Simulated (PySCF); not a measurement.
# C₅H₁₂O: NMR shifts, electronic excitations and K edges in gas and solvents

Aim: compute the NMR shifts, electronic excitations and K edges of C₅H₁₂O (`CCCCCO`), and see what a dielectric continuum does where one was used.

Computed with PySCF 2.14.0, with density-fitted response routines of our own, on a single molecule, in the gas phase or a continuum. Atoms are numbered from 0 throughout.

**Experimental background.**

Muller, Mokrushina, Arlt, J. Chem. Eng. Data 57 (2012) 1231, supporting information reports: dipole moment (phase not stated) 1.7 D.

From NIST CCCBDB Release 22 (SRD 101), experimental polarizabilities, for the gas: polarisability 11.581 Å³.

The runs below are set against these values where they give the same quantity.

**1. The starting structure**

18 atoms, charge 0, multiplicity 1; geometry from: GFN2-xTB. The atoms were then displaced at random by about 0.01 Å, so the start is not that level's minimum.

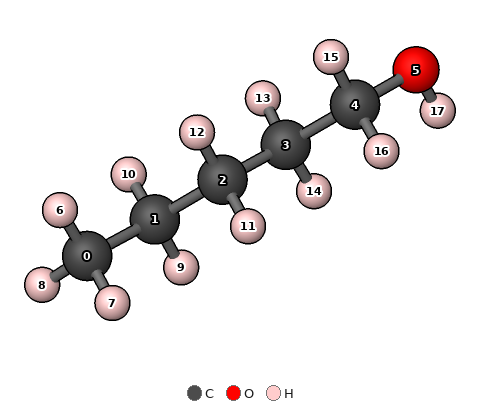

The starting geometry (carbon dark grey, oxygen red, hydrogen pink), atoms numbered.

**2. Optimising the geometry at PBE0-D3(BJ)/def2-SVP**

What the job is given:

```
{"job": {"xc": "PBE0", "basis": "def2-SVP", "d3": "d3bj", "grid": 1, "shake": 0.01, "kind": "geom"}, "charge": 0, "multiplicity": 1}
C      2.761970     0.130980     0.418210
C      1.415840     0.616270    -0.191580
C      0.237190    -0.284720     0.204300
C     -1.029480     0.189580    -0.394860
C     -2.233440    -0.716940     0.007470
O     -3.456770    -0.305710    -0.558300
H      2.989370    -0.854040     0.083620
H      2.702560     0.162290     1.495510
H      3.549380     0.821900     0.130730
H      1.211290     1.639860     0.148110
H      1.497230     0.630520    -1.269580
H      0.176760    -0.296340     1.309020
H      0.432280    -1.293640    -0.125520
H     -1.006730     0.197060    -1.474070
H     -1.272340     1.200730    -0.063870
H     -2.065070    -1.716820    -0.326930
H     -2.309870    -0.723420     1.113540
H     -3.627700     0.614380    -0.311520
```

Launch:

```console
$ OMP_NUM_THREADS=1 python probes_run.py task.json out
```

This one command runs all jobs of the session in turn.

Log:

```text
step   0  E = -272.45870536  max force = 0.041537
step   1  E = -272.46511870  max force = 0.009691
step   2  E = -272.46556770  max force = 0.001883
step   3  E = -272.46570847  max force = 0.001581
step   4  E = -272.46581274  max force = 0.002226
step   5  E = -272.46591028  max force = 0.001644
step   6  E = -272.46593656  max force = 0.000792
step   7  E = -272.46594356  max force = 0.000164
optimisation converged
```

It took 61 s on 1 thread of Arm Neoverse V1, shared host; peak memory 0.62 GiB.

The steps of the relaxation:

| step | energy from step 0 (eV) | largest force component (eV/Å) |
| --- | --- | --- |
| 0 | 0.0000 | 2.1359 |
| 1 | -0.1745 | 0.4983 |
| 2 | -0.1867 | 0.0968 |
| 3 | -0.1906 | 0.0813 |
| 4 | -0.1934 | 0.1145 |
| 5 | -0.1961 | 0.0845 |
| 6 | -0.1968 | 0.0407 |
| 7 | -0.1970 | 0.0084 |

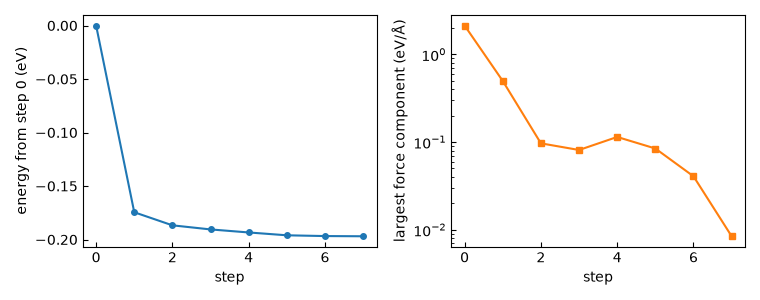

Energy and largest force along the relaxation.

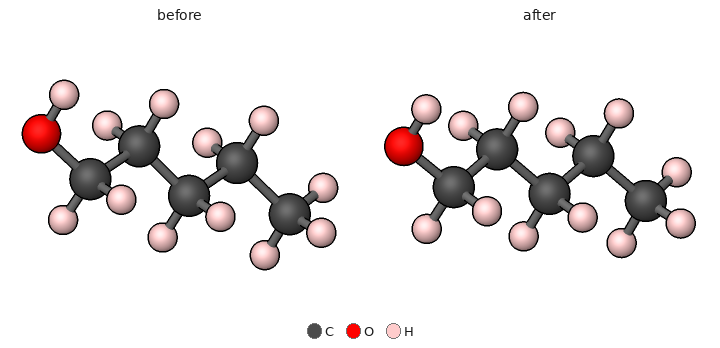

The geometry before (left) and after (right).

Close pairs (by a distance rule), those that changed most:

| bond | before (Å) | after (Å) | change (Å) |
| --- | --- | --- | --- |
| C2–C3 | 1.479 | 1.521 | +0.041 |
| C3–C4 | 1.560 | 1.519 | -0.041 |
| C0–H6 | 1.065 | 1.102 | +0.037 |
| C0–C1 | 1.555 | 1.520 | -0.035 |
| C4–H15 | 1.068 | 1.103 | +0.035 |
| C2–H12 | 1.079 | 1.106 | +0.026 |
| C3–H13 | 1.079 | 1.104 | +0.024 |
| C1–H10 | 1.081 | 1.104 | +0.023 |

The final coordinates are the input of the step that follows.

| at the end point | value |
| --- | --- |
| point group (found at 0.08 Å tolerance) | C1 |
| rotational constants (GHz, main isotopes) | 15.723, 1.140, 1.102 |
| dipole moment (D) | 1.66 |

**3. Shielding tensors: PBE0/pcSseg-1 in acetonitrile**

What the job is given:

```
{"job": {"kind": "nmr", "xc": "PBE0", "basis": "pcSseg-1", "solvent": "acetonitrile", "pop": true}, "charge": 0, "multiplicity": 1}
C      2.763782     0.308512     0.180060
C      1.374536     0.694308    -0.301019
C      0.284995    -0.257828     0.172681
C     -1.109851     0.124371    -0.296903
C     -2.194756    -0.824591     0.183115
O     -3.470316    -0.495296    -0.296505
H      3.045539    -0.695804    -0.175869
H      2.814868     0.292047     1.280844
H      3.529008     1.014181    -0.177226
H      1.133639     1.716843     0.040213
H      1.360942     0.738093    -1.404475
H      0.301099    -0.306897     1.277108
H      0.520236    -1.280975    -0.173728
H     -1.146482     0.165843    -1.399322
H     -1.347231     1.146676     0.055160
H     -1.981592    -1.843978    -0.179669
H     -2.174048    -0.880309     1.291996
H     -3.677531     0.395103     0.005305
```

Method: GIAO PBE0/pcSseg-1 NMR shielding, non-relativistic, IEF-PCM acetonitrile.

Log:

```text
coarse grid: 13960 points
cycle   1  E = -272.4964882614  dE =  4.020e-01  |g| = 6.384e-01  |ddm| = 3.451e+00
cycle   2  E = -272.4571752385  dE =  3.931e-02  |g| = 8.070e-01  |ddm| = 1.088e+00
cycle   3  E = -272.5785615068  dE = -1.214e-01  |g| = 6.322e-02  |ddm| = 6.472e-01
cycle   4  E = -272.5792067180  dE = -6.452e-04  |g| = 2.825e-02  |ddm| = 6.264e-02
cycle   5  E = -272.5793917016  dE = -1.850e-04  |g| = 3.299e-03  |ddm| = 2.490e-02
cycle   6  E = -272.5793938771  dE = -2.175e-06  |g| = 1.034e-03  |ddm| = 3.049e-03
final grid: 131712 points
cycle   7  E = -272.6265525536  dE = -3.580e-05  |g| = 1.041e-02  |ddm| = 2.376e-02
cycle   8  E = -272.6265387956  dE =  1.376e-05  |g| = 1.335e-02  |ddm| = 1.856e-02
cycle   9  E = -272.6265776417  dE = -3.885e-05  |g| = 1.035e-03  |ddm| = 1.023e-02
cycle  10  E = -272.6265778447  dE = -2.031e-07  |g| = 1.195e-04  |ddm| = 8.066e-04
cycle  11  E = -272.6265778474  dE = -2.628e-09  |g| = 3.526e-05  |ddm| = 1.187e-04
cycle  12  E = -272.6265778476  dE = -2.556e-10  |g| = 1.380e-05  |ddm| = 3.657e-05
converged SCF energy = -272.6265778476

GIAO shielding tensors (ppm)
atom      isotropic    diamagn.    paramagn.     s11        s22        s33       span
  0 C      168.442     245.177     -76.736    156.772    161.817    186.736     29.964
  1 C      157.926     247.334     -89.408    145.851    155.948    171.978     26.127
  2 C      154.495     250.902     -96.406    138.648    152.362    172.476     33.827
  3 C      145.972     248.876    -102.904    120.853    145.742    171.320     50.467
  4 C      117.980     246.147    -128.167     85.538    107.906    160.497     74.958
  5 O      302.185     387.164     -84.979    266.411    306.266    333.878     67.467
  6 H       30.343      28.816       1.527     26.247     28.528     36.254     10.007
  7 H       30.356      28.895       1.460     26.274     28.561     36.232      9.958
  8 H       30.059      26.951       3.108     25.506     27.299     37.372     11.865
  9 H       30.047      31.781      -1.734     25.086     30.124     34.930      9.843
 10 H       30.007      31.666      -1.659     25.072     30.068     34.881      9.809
 11 H       30.304      33.717      -3.413     25.654     30.987     34.272      8.618
 12 H       30.320      33.599      -3.279     25.602     30.935     34.423      8.822
 13 H       29.821      32.313      -2.491     26.062     30.113     33.289      7.226
 14 H       29.949      32.926      -2.977     26.042     30.361     33.442      7.399
 15 H       27.787      29.699      -1.912     23.098     29.338     30.925      7.827
 16 H       27.552      30.385      -2.832     22.390     29.143     31.125      8.735
 17 H       30.656      30.527       0.129     21.808     28.164     41.995     20.187
```

Wall time 19 s (1 thread of Arm Neoverse V1, shared host); peak memory 0.91 GiB.

Shifts follow as δ = σ(reference) − σ, with reference shieldings (ppm) from runs at the same level and on the same kind of geometry: 1H TMS 31.24, 13C TMS 185.5, 17O H2O 343.0. The references are single molecules in the same continuum, so shifts against H2O, NH3, PH3, H3PO4 or CFCl3 are not on the usual liquid scales and can be off by tens of ppm. Atoms listed in one row are averaged.

| atoms | environment | σ (ppm) | δ (ppm) |
| --- | --- | --- | --- |
| C4 | sp3 CH2 bonded to O | 118.0 | 67.5 |
| C3 | sp3 CH2 | 146.0 | 39.5 |
| C2 | sp3 CH2 | 154.5 | 31.0 |
| C1 | sp3 CH2 | 157.9 | 27.5 |
| C0 | methyl carbon | 168.4 | 17.0 |
| H15, H16 | hydrogen on an sp3 CH2 bonded to O | 27.67 | 3.57 |
| H13, H14 | hydrogen on an sp3 CH2 | 29.88 | 1.36 |
| H9, H10 | hydrogen on an sp3 CH2 | 30.03 | 1.21 |
| H6, H7, H8 | hydrogen on a methyl carbon | 30.25 | 0.99 |
| H11, H12 | hydrogen on an sp3 CH2 | 30.31 | 0.93 |
| H17 | hydrogen on an alcohol oxygen | 30.66 | 0.58 |
| O5 | alcohol oxygen | 302.2 | 40.8 |

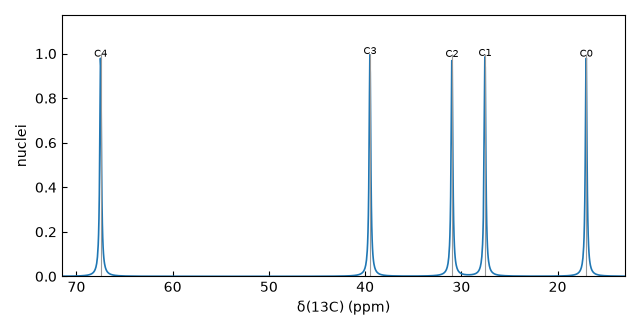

13C lines at the computed shifts, without couplings. Lines are broadened to a width of 0.20 ppm (Lorentzian).

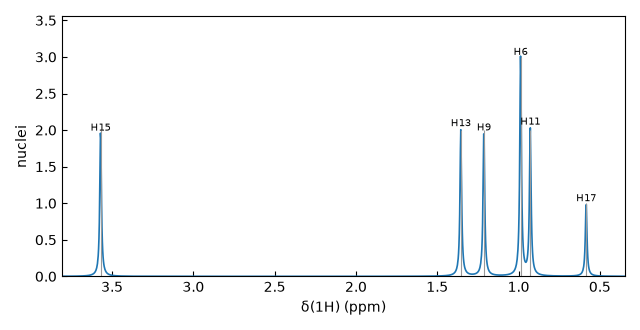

1H lines at the computed shifts, without couplings. Lines are broadened to a width of 0.01 ppm (Lorentzian).

Charges from the same density, by scheme (e):

| atoms | Mulliken | IAO | Hirshfeld | ESP fit |
| --- | --- | --- | --- | --- |
| C0 | -0.28 | -0.41 | -0.12 | -0.40 |
| C1 | -0.28 | -0.24 | -0.06 | 0.28 |
| C2 | -0.27 | -0.25 | -0.06 | 0.00 |
| C3 | -0.29 | -0.27 | -0.08 | -0.12 |
| C4 | 0.09 | -0.04 | 0.00 | 0.39 |
| O5 | -0.50 | -0.58 | -0.26 | -0.74 |

ESP fit charges:

C0 -0.40; C1 0.28; C2 0.00; C3 -0.12; C4 0.39; O5 -0.74; H6 0.09; H7 0.08; H8 0.09; H9 -0.05; H10 -0.05; H11 0.00; H12 -0.02; H13 0.02; H14 0.02; H15 0.02; H16 -0.05; H17 0.44

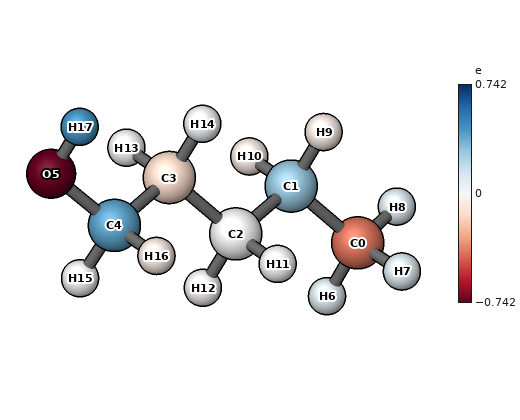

ESP fit charges, as colours on the atoms.

Mayer bond orders: C0–C1 1.06, C1–C2 1.03, C2–C3 1.03, C3–C4 1.04, C4–O5 0.94.

**4. NMR shieldings: PBE0/pcSseg-1 in chloroform**

The job, as its differences from that of step 3:

```diff
@@ -1,2 +1,2 @@
-{"job": {"kind": "nmr", "xc": "PBE0", "basis": "pcSseg-1", "solvent": "acetonitrile", "pop": true}, "charge": 0, "multiplicity": 1}
+{"job": {"kind": "nmr", "xc": "PBE0", "basis": "pcSseg-1", "solvent": "chloroform", "pop": false}, "charge": 0, "multiplicity": 1}
 C      2.763782     0.308512     0.180060
```

With the program's defaults for keys left out, this is: GIAO PBE0/pcSseg-1 NMR shielding, non-relativistic, IEF-PCM chloroform.

Log:

```text
coarse grid: 13960 points
cycle   1  E = -272.4929997839  dE =  4.054e-01  |g| = 6.425e-01  |ddm| = 3.451e+00
cycle   2  E = -272.4513415891  dE =  4.166e-02  |g| = 8.181e-01  |ddm| = 1.121e+00
cycle   3  E = -272.5764336248  dE = -1.251e-01  |g| = 6.475e-02  |ddm| = 6.699e-01
cycle   4  E = -272.5771102414  dE = -6.766e-04  |g| = 2.900e-02  |ddm| = 6.492e-02
cycle   5  E = -272.5773052353  dE = -1.950e-04  |g| = 3.479e-03  |ddm| = 2.600e-02
cycle   6  E = -272.5773076525  dE = -2.417e-06  |g| = 1.100e-03  |ddm| = 3.316e-03
final grid: 131712 points
cycle   7  E = -272.6244827353  dE = -3.563e-05  |g| = 1.046e-02  |ddm| = 2.381e-02
cycle   8  E = -272.6244681723  dE =  1.456e-05  |g| = 1.351e-02  |ddm| = 1.886e-02
cycle   9  E = -272.6245080429  dE = -3.987e-05  |g| = 1.049e-03  |ddm| = 1.053e-02
cycle  10  E = -272.6245082517  dE = -2.089e-07  |g| = 1.232e-04  |ddm| = 8.318e-04
cycle  11  E = -272.6245082545  dE = -2.792e-09  |g| = 3.638e-05  |ddm| = 1.209e-04
cycle  12  E = -272.6245082548  dE = -2.711e-10  |g| = 1.444e-05  |ddm| = 3.847e-05
converged SCF energy = -272.6245082548

GIAO shielding tensors (ppm)
atom      isotropic    diamagn.    paramagn.     s11        s22        s33       span
  0 C      168.228     245.059     -76.830    156.597    161.621    186.467     29.870
  1 C      157.775     247.292     -89.517    145.747    155.824    171.752     26.005
  2 C      154.321     250.895     -96.575    138.555    152.180    172.226     33.671
  3 C      145.682     248.872    -103.190    120.696    145.382    170.967     50.271
  4 C      117.911     246.049    -128.137     85.613    107.910    160.212     74.599
  5 O      299.256     386.592     -87.336    262.869    302.392    332.506     69.637
  6 H       30.342      28.794       1.548     26.253     28.524     36.249      9.996
  7 H       30.366      28.883       1.483     26.293     28.573     36.230      9.937
  8 H       30.056      26.938       3.117     25.512     27.298     37.357     11.846
  9 H       30.066      31.785      -1.720     25.111     30.148     34.938      9.827
 10 H       30.000      31.647      -1.647     25.074     30.057     34.868      9.794
 11 H       30.333      33.735      -3.402     25.710     31.017     34.272      8.562
 12 H       30.324      33.600      -3.276     25.619     30.931     34.424      8.805
 13 H       29.769      32.256      -2.486     26.021     30.044     33.244      7.223
 14 H       30.049      33.012      -2.963     26.178     30.465     33.503      7.325
 15 H       27.780      29.624      -1.844     23.112     29.314     30.914      7.802
 16 H       27.595      30.393      -2.797     22.445     29.185     31.156      8.711
 17 H       30.946      30.642       0.304     22.166     28.598     42.073     19.907
```

Run time: 17 s. Hardware: 1 thread of Arm Neoverse V1, shared host; peak memory 0.91 GiB.

Key values: δ C4 67.3, C3 39.5, C2 30.8, C1 27.4, H15 3.56, H13 1.34 ppm (means over like atoms).

**5. Shielding tensors: WP04/pcSseg-1 in chloroform**

The job, as its differences from that of step 4:

```diff
@@ -1,2 +1,2 @@
-{"job": {"kind": "nmr", "xc": "PBE0", "basis": "pcSseg-1", "solvent": "chloroform", "pop": false}, "charge": 0, "multiplicity": 1}
+{"job": {"kind": "nmr", "xc": "WP04", "basis": "pcSseg-1", "solvent": "chloroform", "pop": false}, "charge": 0, "multiplicity": 1}
 C      2.763782     0.308512     0.180060
```

Method: GIAO WP04/pcSseg-1 NMR shielding, non-relativistic, IEF-PCM chloroform.

Log:

```text
coarse grid: 13960 points
cycle   1  E = -279.4544737552  dE =  3.188e-01  |g| = 1.017e+00  |ddm| = 3.579e+00
cycle   2  E = -279.2598873342  dE =  1.946e-01  |g| = 1.421e+00  |ddm| = 1.856e+00
cycle   3  E = -279.6590417089  dE = -3.992e-01  |g| = 1.335e-01  |ddm| = 1.245e+00
cycle   4  E = -279.6619761150  dE = -2.934e-03  |g| = 5.334e-02  |ddm| = 1.235e-01
cycle   5  E = -279.6626513072  dE = -6.752e-04  |g| = 5.605e-03  |ddm| = 4.498e-02
cycle   6  E = -279.6626570444  dE = -5.737e-06  |g| = 2.325e-03  |ddm| = 5.697e-03
final grid: 131712 points
cycle   7  E = -279.7327594120  dE = -6.483e-05  |g| = 1.066e-02  |ddm| = 3.071e-02
cycle   8  E = -279.7327357503  dE =  2.366e-05  |g| = 1.474e-02  |ddm| = 1.995e-02
cycle   9  E = -279.7327874763  dE = -5.173e-05  |g| = 1.285e-03  |ddm| = 1.163e-02
cycle  10  E = -279.7327877638  dE = -2.875e-07  |g| = 2.156e-04  |ddm| = 9.890e-04
cycle  11  E = -279.7327877716  dE = -7.718e-09  |g| = 6.226e-05  |ddm| = 1.641e-04
cycle  12  E = -279.7327877724  dE = -8.243e-10  |g| = 2.074e-05  |ddm| = 5.661e-05
converged SCF energy = -279.7327877724

GIAO shielding tensors (ppm)
atom      isotropic    diamagn.    paramagn.     s11        s22        s33       span
  0 C      154.724     245.660     -90.936    143.814    148.070    172.287     28.474
  1 C      144.138     249.149    -105.011    132.027    141.960    158.427     26.399
  2 C      141.375     253.123    -111.748    126.000    139.026    159.100     33.100
  3 C      133.744     251.014    -117.270    110.145    132.856    158.231     48.087
  4 C      104.427     247.530    -143.103     71.830     94.475    146.975     75.146
  5 O      286.125     387.906    -101.781    248.984    287.665    321.725     72.741
  6 H       30.663      29.493       1.169     26.906     29.025     36.057      9.151
  7 H       30.684      29.634       1.051     26.943     29.069     36.041      9.098
  8 H       30.441      26.600       3.840     26.381     27.851     37.089     10.707
  9 H       30.424      32.793      -2.369     25.880     30.562     34.829      8.950
 10 H       30.367      32.587      -2.220     25.854     30.477     34.771      8.917
 11 H       30.644      35.244      -4.600     26.251     31.459     34.221      7.970
 12 H       30.626      35.030      -4.403     26.165     31.375     34.339      8.174
 13 H       30.118      33.331      -3.212     26.539     30.556     33.261      6.722
 14 H       30.384      34.202      -3.818     26.677     30.950     33.526      6.850
 15 H       28.263      30.346      -2.082     23.853     29.708     31.229      7.375
 16 H       28.049      31.144      -3.095     23.211     29.542     31.395      8.184
 17 H       30.973      30.584       0.389     22.500     28.665     41.752     19.252
```

Wall time 17 s (1 thread of Arm Neoverse V1, shared host); peak memory 0.91 GiB.

Key values: δ C4 68.7, C3 39.4, C2 31.7, C1 29.0, H15 3.39, H13 1.30 ppm (means over like atoms).

**6. Shielding tensors: wB97X-D/pcSseg-1 in chloroform**

The job, as its differences from that of step 5:

```diff
@@ -1,2 +1,2 @@
-{"job": {"kind": "nmr", "xc": "WP04", "basis": "pcSseg-1", "solvent": "chloroform", "pop": false}, "charge": 0, "multiplicity": 1}
+{"job": {"kind": "nmr", "xc": "wB97X-D", "basis": "pcSseg-1", "solvent": "chloroform", "pop": false}, "charge": 0, "multiplicity": 1}
 C      2.763782     0.308512     0.180060
```

Level: GIAO wB97X-D/pcSseg-1 NMR shielding, non-relativistic, IEF-PCM chloroform.

Log:

```text
coarse grid: 13960 points
cycle   1  E = -272.7439155433  dE =  6.117e-01  |g| = 6.087e-01  |ddm| = 3.426e+00
cycle   2  E = -272.7475193600  dE = -3.604e-03  |g| = 6.362e-01  |ddm| = 7.961e-01
cycle   3  E = -272.8135298262  dE = -6.601e-02  |g| = 4.342e-02  |ddm| = 4.144e-01
cycle   4  E = -272.8138851302  dE = -3.553e-04  |g| = 1.813e-02  |ddm| = 4.017e-02
cycle   5  E = -272.8139651581  dE = -8.003e-05  |g| = 3.699e-03  |ddm| = 1.757e-02
cycle   6  E = -272.8139688509  dE = -3.693e-06  |g| = 5.275e-04  |ddm| = 3.642e-03
final grid: 131712 points
cycle   7  E = -272.8645926421  dE = -1.792e-04  |g| = 4.373e-03  |ddm| = 4.187e-02
cycle   8  E = -272.8645975708  dE = -4.929e-06  |g| = 3.026e-03  |ddm| = 9.799e-03
cycle   9  E = -272.8645997723  dE = -2.201e-06  |g| = 4.123e-04  |ddm| = 2.348e-03
cycle  10  E = -272.8645998713  dE = -9.901e-08  |g| = 1.176e-04  |ddm| = 1.391e-03
cycle  11  E = -272.8645998757  dE = -4.368e-09  |g| = 4.949e-05  |ddm| = 1.926e-04
cycle  12  E = -272.8645998766  dE = -8.822e-10  |g| = 1.018e-05  |ddm| = 1.055e-04
converged SCF energy = -272.8645998766

GIAO shielding tensors (ppm)
atom      isotropic    diamagn.    paramagn.     s11        s22        s33       span
  0 C      168.300     244.789     -76.489    156.858    162.021    186.020     29.162
  1 C      158.591     247.298     -88.708    146.647    156.600    172.526     25.879
  2 C      155.108     251.090     -95.983    139.330    152.908    173.085     33.756
  3 C      146.519     249.108    -102.589    121.453    146.120    171.985     50.533
  4 C      118.559     245.871    -127.312     86.224    108.417    161.037     74.813
  5 O      302.375     387.140     -84.766    265.833    304.730    336.560     70.726
  6 H       30.447      28.896       1.550     26.331     28.652     36.357     10.026
  7 H       30.470      28.990       1.480     26.370     28.702     36.339      9.969
  8 H       30.182      26.953       3.229     25.641     27.415     37.491     11.850
  9 H       30.219      31.975      -1.756     25.263     30.289     35.104      9.841
 10 H       30.154      31.825      -1.672     25.228     30.196     35.036      9.808
 11 H       30.480      34.006      -3.525     25.813     31.182     34.446      8.634
 12 H       30.465      33.859      -3.394     25.715     31.093     34.587      8.873
 13 H       29.905      32.463      -2.558     26.090     30.211     33.414      7.325
 14 H       30.180      33.245      -3.065     26.245     30.632     33.661      7.416
 15 H       27.919      29.774      -1.856     23.226     29.449     31.081      7.854
 16 H       27.749      30.535      -2.786     22.596     29.354     31.298      8.702
 17 H       31.004      30.721       0.283     22.189     28.636     42.188     19.999
```

It took 22 s on 1 thread of Arm Neoverse V1, shared host; peak memory 0.93 GiB.

In short: δ C4 66.7, C3 38.8, C2 30.2, C1 26.7, H15 3.53, H13 1.32 ppm (means over like atoms).

[end of part 1 of 2]
